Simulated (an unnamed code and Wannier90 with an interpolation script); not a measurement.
# What G₀W₀ does to the density of states of CaC₂

CaC₂ (space group C2/m, No. 12); a = 7.158 Å, b = 3.831 Å, c = 7.416 Å and β = 107.0°. LDA levels and G₀W₀ quasiparticle levels, both computed with the unnamed code and interpolated to a dense mesh through Wannier functions; each level is drawn as a Gaussian (σ = 0.24 eV), and only the bands next to the gap are shown, the empty ones as far up as the interpolation can be trusted.

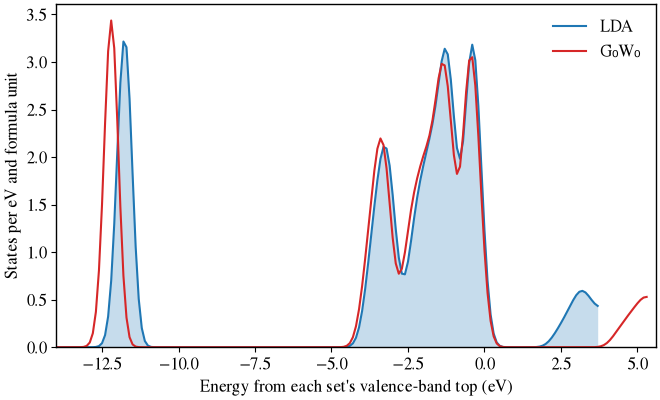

The quasiparticle correction widens the gap from 2.11 to 4.07 eV. Basis and mesh are finite, so the G₀W₀ gap isn't fully converged. It also depends on the LDA levels that it starts from. The run says nothing on whether this crystal structure is the stable one.

Measured cost of this study's runs, whether or not they are used above (LDA, CaC2, 6 atoms), on shared hosts:

| program | run | k-mesh | cutoff | empty bands | screening cutoff | frequencies | hardware | wall time |
| --- | --- | --- | --- | --- | --- | --- | --- | --- |
| unnamed code | G0W0 | 6×6×2 | 420 eV | 365 | 140 eV | contour deformation | 4 threads of Arm Neoverse V1 | 18 min |

Each time is that of one step. Some steps read the files of earlier runs, which need not all be listed here.
